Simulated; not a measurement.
# BaMg₂Sb₂ seen along its three axes

BaMg₂Sb₂, trigonal, space group P3̄m1 (No. 164), with a = 4.788 Å and c = 8.193 Å. The picture shows the structure after relaxing cell and atoms with r²SCAN.

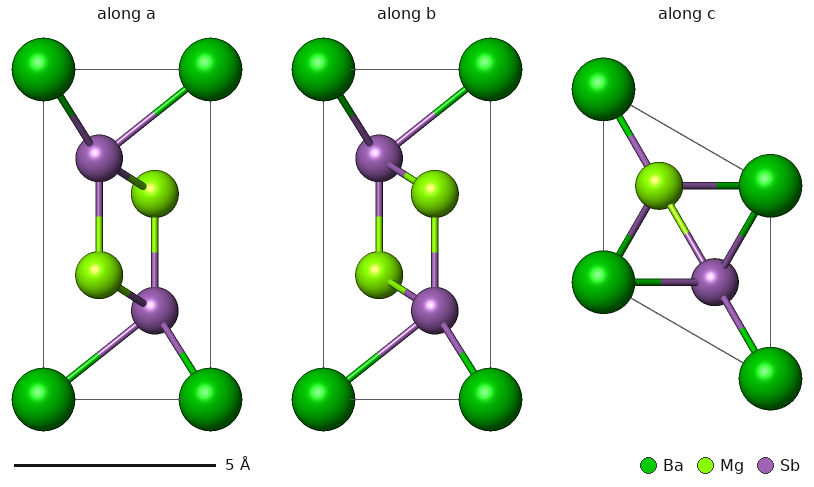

Down c the outline of the cell is a rhombus with angles of 60° and 120°, 4.79 Å on a side. The other two views show the cell's height c = 8.19 Å.

Atoms that lie behind one another merge in such a view: the 12 balls drawn show at 8 places down a, 8 places down b and 6 places down c.

Whether BaMg₂Sb₂ takes this structure at room conditions isn't tested here.

The run (cell relaxation, r2SCAN, BaMg2Sb2, 5 atoms, k-mesh 7×7×4, cutoff 500 eV) took 49 s on 1 thread of Arm Neoverse V1, shared host.
